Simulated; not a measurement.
# MnCu₂SnSe₄: which moments are parallel?

MnCu₂SnSe₄ in the tetragonal space group I4̄2m. Collinear spins, LDA+U. Arrows show the moments; their direction in space is only a way to draw them. Other atoms are drawn small. Thin lines mark a cell that repeats in the calculation.

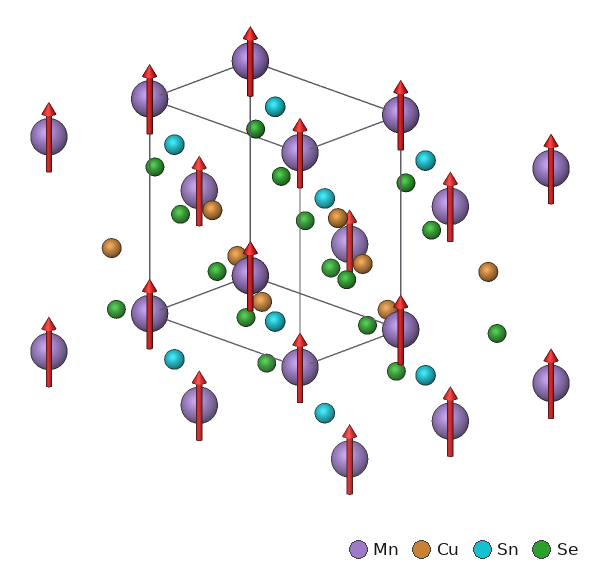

The Mn atoms carry 4.31 μB each, as the program attributes them to the atoms. The cell that ran holds one such atom, so the moments of all Mn atoms are parallel by construction. One run doesn't tell whether another order has a lower energy.

Cost of the run (SCF, LDA+U, spin-polarised, MnCu2SnSe4, 8 atoms, k-mesh 6×6×6, cutoff 420 eV): 47 s of wall time on 4 threads of Arm Neoverse V2, shared host.
